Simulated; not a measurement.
# Vibrational modes of Zn₂SeS

Zn₂SeS in the trigonal space group R3m. Drawn is one of the zone-centre modes. The arrows give direction and relative size of each atom's displacement. Modes computed with PBEsol+D4 by linear response (a plane-wave cutoff of 420 eV and 9 × 9 × 9 k-points), at the computed lattice constants.

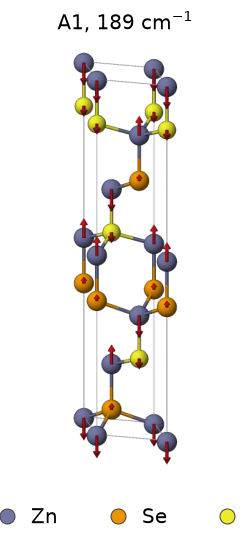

The A1 mode at 189 cm⁻¹: Zn has 89 % of the kinetic energy.

The run says nothing on whether this crystal structure is the stable one.

Run time: 8.5 min on 2 threads of Intel Xeon Platinum 8488C (Sapphire Rapids), shared host (DFPT phonons, PBEsol+D4, Zn2SeS, 4 atoms, k-mesh 9×9×9, cutoff 420 eV).
